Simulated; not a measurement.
# Ag: Eliashberg function

Silver (Ag) in the cubic space group Fm3̄m; a = 4.151 Å. Computed with PBE: phonons by linear response on 4 × 4 × 4 wavevectors and couplings interpolated to a 24 × 24 × 24 mesh, at the computed lattice constants.

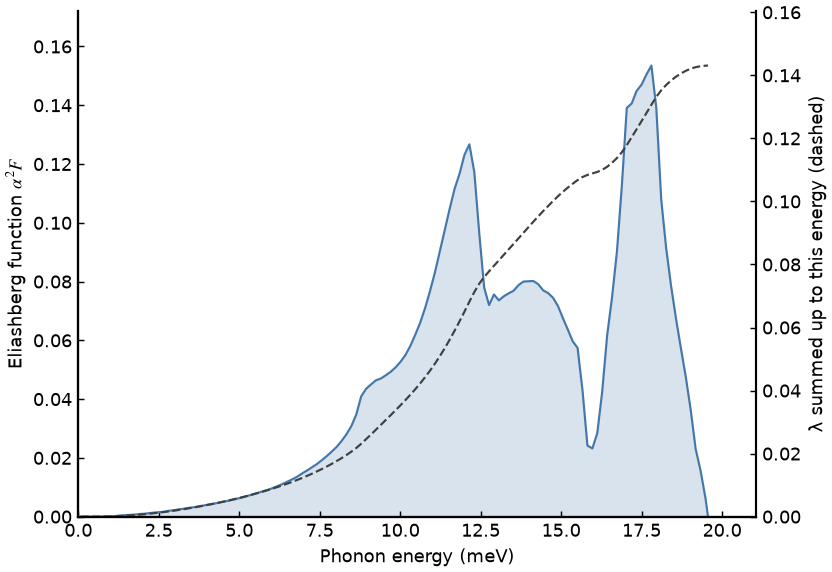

α²F counts the phonons at each energy, weighted by how strongly they scatter electrons at the Fermi level; λ is twice the integral of α²F(ω)/ω. The dashed line ends at λ = 0.14. Half of it comes from phonons under 12.3 meV, although α²F peaks at 17.8 meV: each phonon counts with one over its energy. The logarithmic mean of the phonon energies, weighted by the coupling, is 11.7 meV. The density of states at the Fermi level is 0.14 per eV, spin and cell.

Run time: 3.4 min on 4 threads of Arm Neoverse V2, shared host (DFPT phonons and electron-phonon coupling, PBE, Ag, 1 atom, k-mesh 16×16×16, cutoff 420 eV, q-mesh 4×4×4, dense mesh 24×24×24).
